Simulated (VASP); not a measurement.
# ZrSe₂: density of states

ZrSe₂, trigonal, space group P3̄m1 (No. 164), with a = 3.810 Å and c = 6.370 Å. Computed with r²SCAN in VASP (12 × 12 × 6 k-points). The cell was relaxed with r²SCAN. Zero is the top of the valence band.

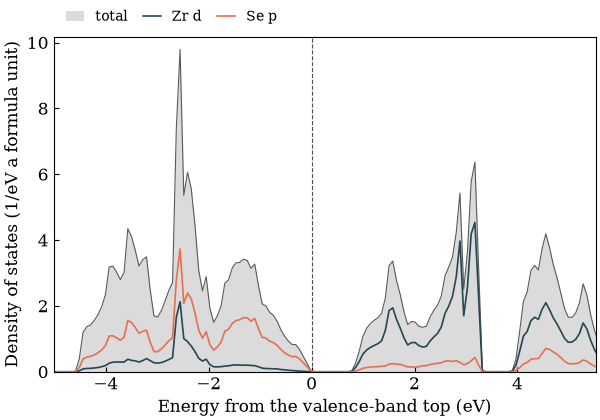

A gap of 0.76 eV parts the filled from the empty states on this mesh. The filled states reach without a break from zero down to about −4.5 eV and hold 12 electrons a formula unit; taken together they are mainly Se p (about 40 %). The run's other 12 electrons a formula unit lie deeper. In the first eV above the gap the states are mostly Zr d (about 55 %). Gaps from r²SCAN tend to fall short of measured ones. Shares are parts of the total, and like the curves by orbital they count only what lies inside spheres round the atoms. The run leaves out spin–orbit coupling, which splits some of these states by up to a few tenths of an eV.

The run (VASP, SCF and DOS, r2SCAN, ZrSe2, 3 atoms, k-mesh 12×12×6, cutoff 400 eV) took 4.7 min on 2 MPI ranks of AMD EPYC 7R43 (Zen 3), shared host.
